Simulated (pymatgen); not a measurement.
# X-ray and neutron powder patterns of ScH₃

ScH₃ in the tetragonal space group I4/mmm; a = 3.322 Å and c = 4.888 Å (computed by DFT). Both patterns were computed from this one structure by kinematic theory, for Cu Kα₁ radiation (1.5406 Å) and neutrons of 1.622 Å (nuclear scattering alone). The axis Q = 4π sin θ/λ doesn’t depend on the wavelength, so lines of the same planes stand at the same place.

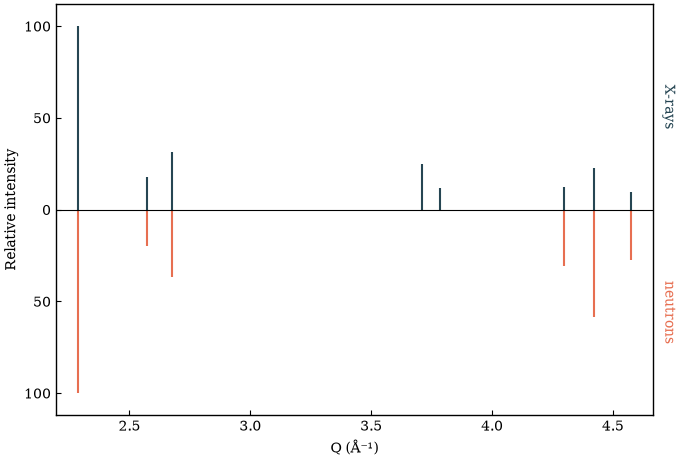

(101), at d = 2.747 Å, is the strongest line with both in the range shown. (211) goes from 22 % with X-rays to 59 % with neutrons. X-rays scatter from electrons, so Sc with 21 of them outweighs H with 1, and the atoms' scattering falls off towards high Q. Neutrons scatter from nuclei, without such a fall-off, and with scattering lengths that have nothing to do with the number of electrons: 12.3 fm for Sc and −3.7 fm for H. The negative sign of H means a phase opposite to that of the other nuclei. The X-ray pattern was computed with the atoms at rest, the neutron pattern with B factors of 0.3 to 0.5 Å². Both patterns are scaled to their strongest line in the range shown; lines under about 0.5 % are missing. The run says nothing on whether this crystal structure is the stable one.

Run times and hardware (pymatgen, ScH3), all on 1 thread of Arm Neoverse V1, shared host:

| run | wall time |
| --- | --- |
| X-ray powder pattern | 1.5 s |
| neutron powder pattern | 1.5 s |
